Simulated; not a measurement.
**Formation energy and levels of the vacancy V_F in LiTaF6 (R-3)**

Aim: at which Fermi levels does V_F in LiTaF6 (R-3) change its charge? The model is a cell of 64 host atoms with 1 F taken out.

Calculated with an electronic-structure code; place-levels on LDA runs: charge-transition levels and formation energies with image-charge correction and potential alignment at the atomic sites.

**1. Starting point**

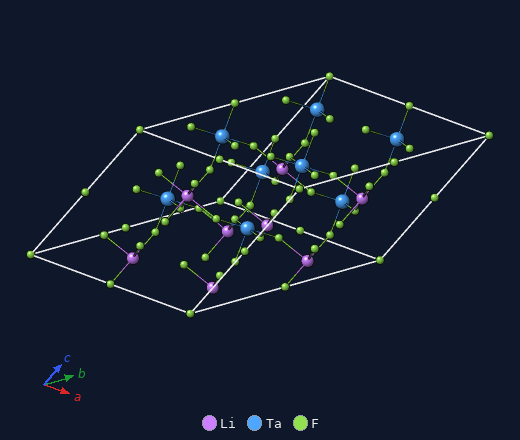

The cell as given, from a free direction (lithium purple, tantalum blue, fluorine green). Bonds to atoms that aren't drawn are left out. Some periodic images of atoms are drawn too.

The cell holds 63 atoms: 8 Li, 8 Ta and 47 F. Cell: a = 10.633 Å, b = 10.633 Å, c = 10.633 Å, α = 56.4°, β = 56.4°, γ = 56.4°. It derives from LiTaF6 (space group R-3). Nearest the centre at fractional (0.376, 0.565, 0.681): Ta57 at 1.89 Å, Li25 at 1.95 Å, F55 at 2.68 Å, F45 at 2.68 Å, F19 at 2.68 Å, F13 at 2.68 Å, F31 at 2.74 Å, F30 at 2.74 Å.

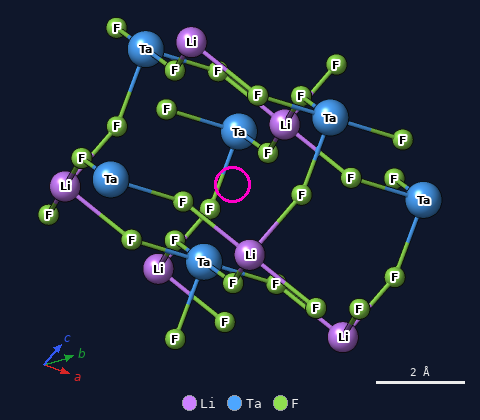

The atoms within 5 Å of the centre. A ring marks the centre wherever it is empty.

As a file:

```xyz
63
Lattice="5.0267 2.9022 8.9092 -5.0267 2.9022 8.9092 0.0000 -5.8043 8.9092" Properties=species:S:1:pos:R:3 pbc="T T T"
Li    0.0000    0.0000    6.6819
Ta    0.0000    0.0000    0.0000
F     0.9809   -1.2412    7.8146
F    -1.5653   -0.2289    7.8146
F     0.5844    1.4701    7.8146
F    -0.9809    1.2412    5.5492
F     1.5653    0.2289    5.5492
F    -0.5844   -1.4701    5.5492
Li    0.0000   -2.9022   11.1365
Ta    0.0000   -2.9022    4.4546
F     0.9809   -4.1433   12.2692
F    -1.5653   -3.1311   12.2692
F     0.5844   -1.4321   12.2692
F    -0.9809   -1.6610   10.0038
F     1.5653   -2.6733   10.0038
F    -0.5844   -4.3722   10.0038
Li   -2.5134    1.4511   11.1365
Ta   -2.5134    1.4511    4.4546
F    -1.5325    0.2099   12.2692
F    -4.0787    1.2222   12.2692
F    -1.9289    2.9211   12.2692
F    -3.4942    2.6923   10.0038
F    -0.9480    1.6800   10.0038
F    -3.0978   -0.0190   10.0038
Li   -2.5134   -1.4511   15.5911
Ta   -2.5134   -1.4511    8.9092
F    -1.5325   -2.6923   16.7239
F    -4.0787   -1.6800   16.7239
F    -1.9289    0.0190   16.7239
F    -3.4942   -0.2099   14.4584
F    -3.0978   -2.9211   14.4584
Li    2.5134    1.4511   11.1365
Ta    2.5134    1.4511    4.4546
F     3.4942    0.2099   12.2692
F     0.9480    1.2222   12.2692
F     3.0978    2.9211   12.2692
F     1.5325    2.6923   10.0038
F     4.0787    1.6800   10.0038
F     1.9289   -0.0190   10.0038
Li    2.5134   -1.4511   15.5911
Ta    2.5134   -1.4511    8.9092
F     3.4942   -2.6923   16.7239
F     0.9480   -1.6800   16.7239
F     3.0978    0.0190   16.7239
F     1.5325   -0.2099   14.4584
F     4.0787   -1.2222   14.4584
F     1.9289   -2.9211   14.4584
Li    0.0000    2.9022   15.5911
Ta    0.0000    2.9022    8.9092
F     0.9809    1.6610   16.7239
F    -1.5653    2.6733   16.7239
F     0.5844    4.3722   16.7239
F    -0.9809    4.1433   14.4584
F     1.5653    3.1311   14.4584
F    -0.5844    1.4321   14.4584
Li    0.0000    0.0000   20.0457
Ta    0.0000    0.0000   13.3638
F     0.9809   -1.2412   21.1785
F    -1.5653   -0.2289   21.1785
F     0.5844    1.4701   21.1785
F    -0.9809    1.2412   18.9130
F     1.5653    0.2289   18.9130
F    -0.5844   -1.4701   18.9130
```

Screening for the image-charge correction: ε∞ = 2.33, ε0 = (6.24, 6.24, 6.42), computed on the host (DFPT, LDA).

The cell's shortest repeat is 10.1 Å.

**2. What was run first**

Levels follow from differences of total energies between charge states, each relaxed by itself.

The atoms start from small random displacements. Forces are taken at the zone centre alone. The cell holds 1 electron more than the neutral one, with a uniform background that keeps it neutral on the whole.

One of the inputs; charge, spin and start change from state to state.

qm1.relax_smeared/input.yaml

```yaml
crystal:
  lattice:
    - [2.5133515, 1.45108418, 4.45460925]
    - [-2.5133515, 1.45108418, 4.45460925]
    - [0.0, -2.90216831, 4.45460926]
  atoms:
    - { symbol: Li, position: [0.5, 0.5, 0.5] }
    - { symbol: Ta, position: [0.0, 0.0, 0.0] }
    - { symbol: F, position: [0.63733918, 0.24706807, 0.86987392] }
    - { symbol: F, position: [0.24706807, 0.86987392, 0.63733918] }
    - { symbol: F, position: [0.86987392, 0.63733918, 0.24706807] }
    - { symbol: F, position: [0.36266082, 0.75293193, 0.13012608] }
    - { symbol: F, position: [0.75293193, 0.13012608, 0.36266082] }
    - { symbol: F, position: [0.13012608, 0.36266082, 0.75293193] }
  supercell: [2, 2, 2]
  defects: [{ vacancy: 30 }]
total_charge: -1
basis:
  ecutwfc: 420
  xc_grid: 2
hamiltonian:
  xc: lda
kpoints:
  mp_grid: { grid: [1, 1, 1] }
scf:
  occupations: { method: fermi_dirac, width: 0.01 }
  max_iter: 60
output:
  forces: true
  charged_corrections: { epsilon: 2.33, static_epsilon: [6.24, 6.24, 6.42] }
relax:
  f_tol: 0.02
  max_steps: 80
  random_displacement: { seed: 5079 }
checkpoint:
  write: "../qm1.relax_smeared.run"
  compress: false
  write_wavefunctions: true
  write_every: 100000
```

The run is started by

```
$ dft run input.yaml --threads 4 --pin off --max-ram 6594MiB --backend cpu --events-out ev --progress --plain --runs-dir out
```

Defect states can disperse in a cell of this size, so the energy is taken again at a 2×2×2 shifted mesh, on the relaxed structure.

The run of this state that the levels use, under LDA:

qm1.point/input.yaml

```yaml
crystal:
  checkpoint: "../qm1.relax_smeared.run"
  host: checkpoint
total_charge: -1
basis:
  ecutwfc: 420
  xc_grid: 2
hamiltonian:
  xc: lda
kpoints:
  mp_grid: { grid: [2, 2, 2], shift: [0.5, 0.5, 0.5] }
scf:
  occupations: { method: fermi_dirac, width: 0.01 }
  max_iter: 60
output:
  forces: true
  eigenvalues: true
  charged_corrections:
    epsilon: 2.33
    static_epsilon: [6.24, 6.24, 6.42]
    defect_position: [0.377305, 0.569513, 0.675165]
  eigenstates: { localisation: true }
  populations: true
  band_densities: [{ bands: [v1, v1] }, { bands: [c1, c1] }]
  write_density: true
  write_potential: true
  volumetric_format: npy
  elf: true
checkpoint:
  write: "../qm1.point.run"
  compress: false
  write_wavefunctions: false
  write_every: 100000
```

Relaxations under LDA at the zone centre alone; times on 4 threads of Arm Neoverse V2, shared host:

| charge | moment (μB) | occupations | outcome | steps | largest displacement against the far atoms (Å) | time |
| --- | --- | --- | --- | --- | --- | --- |
| −1 | 0 | fixed | not converged | - | - | 16 s |
| −1 | 0 | fermi-dirac | converged | 14 | 0.69 | 74 s |
| 0 | 1 | fixed | converged | 13 | 0.51 | 97 s |
| +1 | 0 | fixed | converged | 9 | 0.44 | 34 s |

Single points under LDA at a 2×2×2 shifted mesh; times on 4 threads of Arm Neoverse V2, shared host:

| charge | moment (μB) | occupations | outcome | time |
| --- | --- | --- | --- | --- |
| −1 | 0 | fermi-dirac | converged | 89 s |
| 0 | 1 | fermi-dirac | converged | 3.2 min |
| +1 | 0 | fermi-dirac | converged | 67 s |

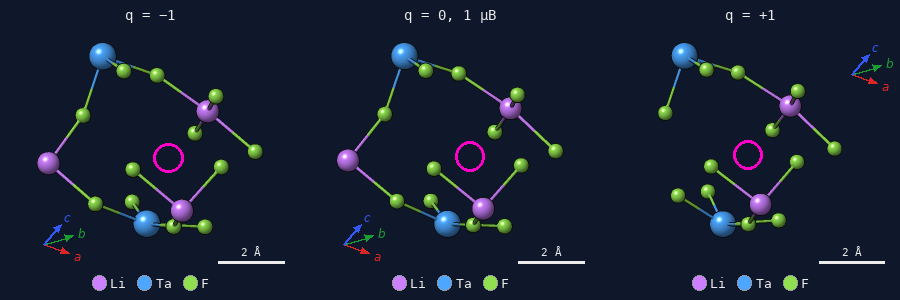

The structures near the centre after relaxation with LDA, by charge. A ring marks the centre wherever it is empty.

Distances (Å) from the ideal centre to the nearest atoms after relaxation with LDA:

| charge | moment (μB) | 1. | 2. | 3. | 4. | 5. | 6. |
| --- | --- | --- | --- | --- | --- | --- | --- |
| −1 | 0 | Li 2.01 | Ta 2.12 | F 2.53 | F 2.56 | F 2.57 | F 2.65 |
| 0 | 1 | Li 2.11 | Ta 2.18 | F 2.56 | F 2.57 | F 2.60 | F 2.66 |
| +1 | 0 | Li 2.17 | Ta 2.32 | F 2.46 | F 2.48 | F 2.56 | F 2.58 |

**3. Levels against the band edges, LDA**

A charged cell interacts with its images and the background, and its potential has another zero than the host's. place-levels removes the first by a point-charge model, screened by the static dielectric constant since the ions have relaxed around the charge, and the second by comparing potentials at atoms far from the defect.

The host is a run of the defect-free crystal in the same cutoffs, grids and k-points, so that basis and sampling errors cancel in part in the differences. The host is run in a cell of 8 atoms on a matching mesh. Its band edges are searched through the zone by a band path, so the gap is smaller than, or equal to, that on the mesh. Chemical potentials are energies per atom of F (F2 molecule), run with the same functional and cutoff.

levels.point.yaml

```yaml
host:
  run: host.point.run
states: [qm1.point.run, q0_M1.point.run, qp1.point.run]
geometry_from:
  qm1.point.run: qm1.relax_smeared.run
  q0_M1.point.run: q0_M1.relax.run
  qp1.point.run: qp1.relax.run
  host.point.run: host.relax.run
chemical_potentials:
  F:
    energy: -790.693682
    dataset: <sha256 of the dataset>
```

The run is started by

```
$ dft place-levels levels.point.yaml -- --threads 4 --pin off --max-ram 6594MiB
```

Numbers of over 12 decimals in the logs are rounded to 6 here.

The program printed:

```text
[... repeated set-up lines and file paths are left out, and long positions are rounded to six places ...]
(+1/0) 5.746 eV above the valence edge, 0.812 eV under the conduction edge
(0/-1) 6.729 eV above the valence edge (+6.907 eV without the band-filling correction), in the conduction band
formation energy of charge +1: +0.735 eV with the Fermi level at the valence edge
formation energy of charge 0: +6.481 eV with the Fermi level at the valence edge
formation energy of charge -1: +13.209 eV with the Fermi level at the valence edge
  edges by lda, gap 6.558 eV; the host is sampled to repeats of 20.11 Å
  the defect's cells are sampled to repeats of 20.11 Å, like sampling
  charge +1: -116456.6749 eV with its correction of +0.242 eV, at epsilon [6.24, 6.24, 6.42], aligned at sites: -0.1164 eV, mean over 25 atomic sites at or beyond 5.03 Å from the host's site at [0.3765, 0.5651, 0.6813] by the defect at [0.3773, 0.5695, [...]
  charge 0: +0.000 eV for its dipole among its images, +0.000 omitted
  charge -1: -116442.7284 eV with its correction of +0.362 eV, at epsilon [6.24, 6.24, 6.42], aligned at sites: -0.0032 eV, mean over 25 atomic sites at or beyond 5.03 Å from the host's site at [0.3765, 0.5651, 0.6813] by the defect at [0.3773, 0.5695, [...]
  states[0] (qm1.point.run): levels filled in part (TS 0.007 eV): its energy is of no whole electron's
  of states[2] (qp1.point.run): how wide its charge is, is not read beside other atoms or cores, and a band state would take no correction. [...]
  of states[1] (q0_M1.point.run): its displacements don't fall off away from the defect: farther atoms stand 0.055 Å off the host's places. [...]
  of states[0] (qm1.point.run): how wide its charge is, is not read beside other atoms or cores, and a band state would take no correction. [...]
```

Run time: 0.18 s. Hardware: 4 threads of Arm Neoverse V2, shared host.

Under LDA the gap is 6.56 eV, (+1/0) 5.75, (0/−1) 6.73 (outside the gap) (with band filling) eV.

Levels between the charges placed, in eV above the valence top:

|  | gap (eV) | (+1/0) | (0/−1) |
| --- | --- | --- | --- |
| LDA | 6.56 | 5.75 | 6.73 |

Corrections by state:

| charge | moment (μB) | image terms and alignment (eV) | band filling (eV) | ε used | over the lowest of its charge, as the program ranks them, band filling apart (eV) |
| --- | --- | --- | --- | --- | --- |
| +1 | 0.0 | 0.242 | - | principal values (6.24, 6.24, 6.42) | 0.000 |
| 0 | 1.0 | 0.000 | - | - | 0.000 |
| −1 | 0.0 | 0.362 | -0.178 | principal values (6.24, 6.24, 6.42) | 0.000 |

From the program's caveats on the states, each cut to its opening words:

- charge +1, −1: how wide its charge is, is not read beside other atoms or cores, and a band state would take no correction
- charge +1: its displacements don't fall off away from the defect: farther atoms stand 0.069 Å off the host's places
- charge 0 (1 μB): its displacements don't fall off away from the defect: farther atoms stand 0.055 Å off the host's places
- charge 0 (1 μB): it set out from the moments of a save, which an earlier run chose
- charge −1: a band-filling correction moves a carrier to the host's band edge, which changes its energy by -0.178 eV
- charge −1: its displacements don't fall off away from the defect: farther atoms stand 0.063 Å off the host's places

Chemical potentials of the elements' reference phases, run alike. Formation energies (elemental references), with the Fermi level at the valence top and at the conduction bottom (gap 6.56 eV):

| charge | at valence top (eV) | at conduction bottom (eV) | correction included (eV) |
| --- | --- | --- | --- |
| +1 | 0.73 | 7.29 | 0.24 |
| 0 | 6.48 | 6.48 | 0.00 |
| −1 | 13.21 | 6.65 | 0.18 |

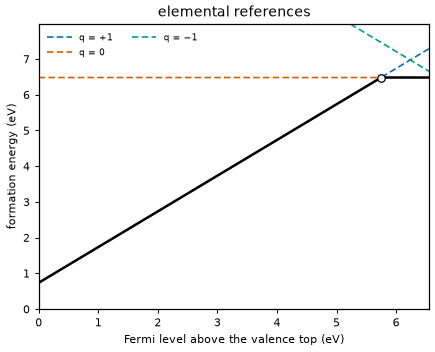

Formation energy against Fermi level; the thick line follows the lowest charge state and circles mark the transition levels.

Charge transition levels, in eV, zero at the valence-band top of the host:

|  | conduction bottom | valence top |
| --- | --- | --- |
| V_F | 6.56 | 0.00 |

|  | level | energy (eV) |
| --- | --- | --- |
| V_F | (+1/0) | 5.75 |
| V_F | (0/−1) | 6.73 |

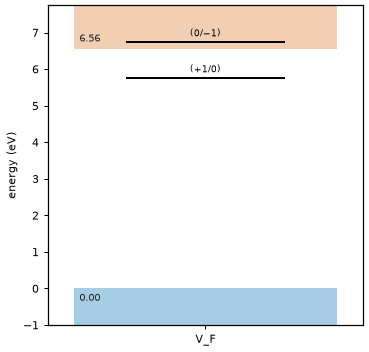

Charge transition levels. Shaded: valence and conduction bands.

**4. place-levels, r2SCAN**

r2SCAN on the same structure is run to see how far the result rests on the functional, though not on the errors that semilocal functionals share; the sampling changes too, to the zone centre alone, so differences hold both changes.

qm1.r2scan/input.yaml

```yaml
crystal:
  checkpoint: "../qm1.relax_smeared.run"
  host: checkpoint
total_charge: -1
basis:
  ecutwfc: 500
  xc_grid: 2
hamiltonian:
  xc: r2scan
kpoints:
  mp_grid: { grid: [1, 1, 1] }
scf:
  occupations: { method: fermi_dirac, width: 0.01 }
  max_iter: 60
output:
  forces: true
  eigenvalues: true
  charged_corrections:
    epsilon: 2.33
    static_epsilon: [6.24, 6.24, 6.42]
    defect_position: [0.377305, 0.569513, 0.675165]
checkpoint:
  write: "../qm1.r2scan.run"
  compress: false
  write_wavefunctions: false
  write_every: 100000
```

The job ended after 20 s (4 threads; peak memory 1.4 GiB; 76 s of CPU time).

levels.r2scan.yaml

```yaml
host:
  run: host.r2scan.run
states: [qm1.r2scan.run, q0_M1.r2scan.run, qp1.r2scan.run]
geometry_from:
  qm1.r2scan.run: qm1.relax_smeared.run
  q0_M1.r2scan.run: q0_M1.relax.run
  qp1.r2scan.run: qp1.relax.run
  host.r2scan.run: host.relax.run
chemical_potentials:
  F:
    energy: -806.855705
    dataset: <sha256 of the dataset>
```

The run is started by

```
$ dft place-levels levels.r2scan.yaml -- --threads 4 --pin off --max-ram 6594MiB
```

The program printed:

```text
(+1/0) 5.977 eV above the valence edge, 1.258 eV under the conduction edge
[...]
formation energy of charge +1: +0.317 eV with the Fermi level at the valence edge
formation energy of charge 0: +6.294 eV with the Fermi level at the valence edge
formation energy of charge -1: +13.893 eV with the Fermi level at the valence edge
  edges by r2scan, gap 7.235 eV; the host is sampled to repeats of 10.05 Å
[... the lines on each state left out ...]
```

Run time: 0.16 s. Hardware: 4 threads.

Under r2SCAN the gap is 7.23 eV, (+1/0) 5.98, (0/−1) 7.60 (outside the gap) (with band filling) eV; the stage before (LDA, at other k-points) gave a gap of 6.56 eV and levels within 0.87 eV of these.

**5. Placing the levels, PBEsol**

PBEsol on the same structure is run to see how far the result rests on the functional, though not on the errors that semilocal functionals share.

qm1.pbesol/input.yaml

```yaml
crystal:
  checkpoint: "../qm1.relax_smeared.run"
  host: checkpoint
total_charge: -1
basis:
  ecutwfc: 420
  xc_grid: 2
hamiltonian:
  xc: pbesol
kpoints:
  mp_grid: { grid: [1, 1, 1] }
scf:
  occupations: { method: fermi_dirac, width: 0.01 }
  max_iter: 60
output:
  forces: true
  eigenvalues: true
  charged_corrections:
    epsilon: 2.33
    static_epsilon: [6.24, 6.24, 6.42]
    defect_position: [0.377305, 0.569513, 0.675165]
  eigenstates: { localisation: true }
  populations: true
  band_densities: [{ bands: [v1, v1] }, { bands: [c1, c1] }]
  write_density: true
  write_potential: true
  volumetric_format: npy
  elf: true
checkpoint:
  read: "../qm1.relax_smeared.run"
  write: "../qm1.pbesol.run"
  compress: false
  write_wavefunctions: false
  write_every: 100000
```

Run time: 9.7 s. Hardware: 4 threads; peak memory 1 GiB.

levels.pbesol.yaml

```yaml
host:
  run: host.pbesol.run
states: [qm1.pbesol.run, q0_M1.pbesol.run, qp1.pbesol.run]
geometry_from:
  qm1.pbesol.run: qm1.relax_smeared.run
  q0_M1.pbesol.run: q0_M1.relax.run
  qp1.pbesol.run: qp1.relax.run
  host.pbesol.run: host.relax.run
chemical_potentials:
  F:
    energy: -797.642924
    dataset: <sha256 of the dataset>
```

The run is started by

```
$ dft place-levels levels.pbesol.yaml -- --threads 4 --pin off --max-ram 6594MiB
```

The program printed:

```text
(+1/0) 5.673 eV above the valence edge, 0.950 eV under the conduction edge
[...]
formation energy of charge +1: +0.401 eV with the Fermi level at the valence edge
formation energy of charge 0: +6.074 eV with the Fermi level at the valence edge
formation energy of charge -1: +12.876 eV with the Fermi level at the valence edge
  edges by pbesol, gap 6.623 eV; the host is sampled to repeats of 10.05 Å
[... the lines on each state left out ...]
```

The job ended after 0.16 s (4 threads).

Under PBEsol the gap is 6.62 eV, (+1/0) 5.67, (0/−1) 6.80 (outside the gap) (with band filling) eV; the stage before (r2SCAN) gave a gap of 7.23 eV and levels within 0.80 eV of these.

**6. Another choice**

The levels are placed again with one choice changed, to see how much they rest on it.

levels.try0.yaml is levels.point.yaml with these lines changed:

```diff
+epsilon: 3.1
+static_epsilon: 8.38
```

The run is started by

```
$ dft place-levels levels.try0.yaml -- --threads 4 --pin off --max-ram 6594MiB
```

The program printed:

```text
(+1/0) 5.806 eV above the valence edge, 0.752 eV under the conduction edge
[...]
formation energy of charge +1: +0.675 eV with the Fermi level at the valence edge
formation energy of charge 0: +6.481 eV with the Fermi level at the valence edge
formation energy of charge -1: +13.209 eV with the Fermi level at the valence edge
  edges by lda, gap 6.558 eV; the host is sampled to repeats of 20.11 Å
[... the lines on each state left out ...]
```

Elapsed: 0.17 s, on 4 threads of Arm Neoverse V2, shared host.

The change: single dielectric constants in place of the tensors, a third over their means.

Levels in eV above the valence top; the changed ones are not the defect's:

|  | gap (eV) | (+1/0) | (0/−1) |
| --- | --- | --- | --- |
| changed | 6.56 | 5.81 | 6.73 |
| as set up | 6.56 | 5.75 | 6.73 |

The largest shift is 0.06 eV, band-filling terms included.

**7. Cost and result**

Levels between neighbouring charges, in eV above each run's own valence top:

|  | gap (eV) | (+1/0) | (0/−1) | CPU time a state at this stage (restarts are quicker than cold starts) |
| --- | --- | --- | --- | --- |
| LDA, 2×2×2 shifted mesh | 6.56 | 5.75 | 6.73 | 7.4 min |
| r2SCAN on LDA structures, zone centre alone | 7.23 | 5.98 | 7.60 | 1.8 min |
| PBEsol on LDA structures, zone centre alone | 6.62 | 5.67 | 6.80 | 48 s |

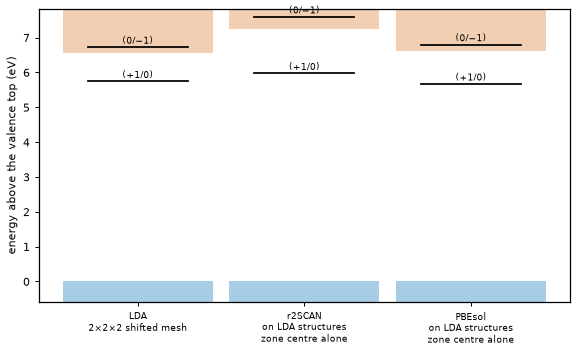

Levels between stable charges at each rung, each against its own band edges (shaded).

**8. Results**

- gap of the host: 6.56 eV (LDA)
- level (plus 1/0): 5.75 eV above the valence top
- level (0/minus 1): 6.73 eV above the valence top, past the conduction bottom (6.91 eV above the valence top without the band-filling term)
- lowest of the charges placed, just above the valence top (0.02 eV): +1
- lowest of the charges placed, just below the conduction bottom (0.02 eV): 0
- lowest formation energy at mid-gap of the charges run, elemental references: 4.01 eV

Of the charges placed (−1, 0 and +1), the lowest changes at 5.75 eV (+1/0) above the valence top, in a gap of 6.56 eV. Charges above +1 were not placed, so these runs say nothing of levels that involve them. States placed: +1 at 0 μB; 0 at 1 μB; −1 at 0 μB. Other spin states or structures, where not listed, weren't placed. The program finds carriers beyond a band edge of the host and adds a band-filling term at charge −1 (-0.18 eV); steps to such a charge show no bound level, and a defect level inside a band would be read the same way. Charge −1 ran without spin polarisation alone, with filled and empty levels under 1 eV apart; a triplet, if lower, would move its levels. What this leaves open: LDA makes the gap too small and tends to spread out bound carriers; where a gas molecule sets a chemical potential or the host's formation energy, its binding is uncorrected; spin–orbit coupling, which can matter with heavy atoms, is left out.

[Logs are printed without paths, hosts, clocks, repeated set-up lines and the standing remarks that a program may print on its own settings, such as how far it seeks lower states.]

[Hosts, paths, dates, database ids (printed as entryN), source tags and the programs' standing remarks are cut or masked in the printed files.]

[Where a table of states has a column of steps, it counts the stored structures, which are thinned; the runs took as many ionic steps or more.]

[A defect's name tells the site on which it was built; relaxed atoms can leave that site.]

[For some hosts the program warned that the k-mesh of the response run may be too coarse for force constants and the static dielectric constant; such warnings are not shown here.]
